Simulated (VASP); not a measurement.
```cif
data_structure
_symmetry_space_group_name_H-M 'P 1'
_symmetry_Int_Tables_number 1
_cell_length_a 3.9082
_cell_length_b 3.9082
_cell_length_c 3.9082
_cell_angle_alpha 90.000
_cell_angle_beta 90.000
_cell_angle_gamma 90.000
_cell_volume 59.69
loop_
_atom_site_label
_atom_site_type_symbol
_atom_site_fract_x
_atom_site_fract_y
_atom_site_fract_z
_atom_site_occupancy
Lu1 Lu 0.00000 0.00000 0.00000 1
Lu2 Lu 0.50000 0.50000 0.50000 1
```

Space group Im-3m; a structure from a database of computed crystals, not necessarily the ambient phase; computed pressure about −3 GPa in this cell.

Level of theory: VASP, Kohn-Sham DFT of a periodic cell, vdW-DF-cx, VASP PAW PBE potentials, recommended.

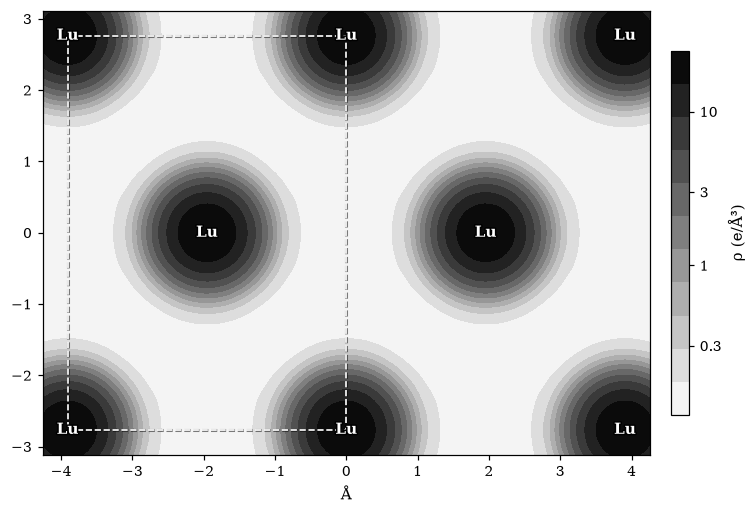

Lu. Valence pseudo-density on the (011) plane of the conventional cell.

In a PAW calculation such maps are meaningful between the atoms, not at the nuclei.

Interpret the plot.

- The plane passes through Lu nuclei.
- Lu–Lu (3.38 Å): ρ at the midpoint is about 0.11 e/Å³.
- Between the atoms the lowest density in this plane is 0.11 e/Å³.

Cost: the VASP run behind this (2 atoms in its input) took 3.7 min (wall time) on one MPI rank of Intel Xeon Platinum 8488C (Sapphire Rapids). The host was shared with other jobs.
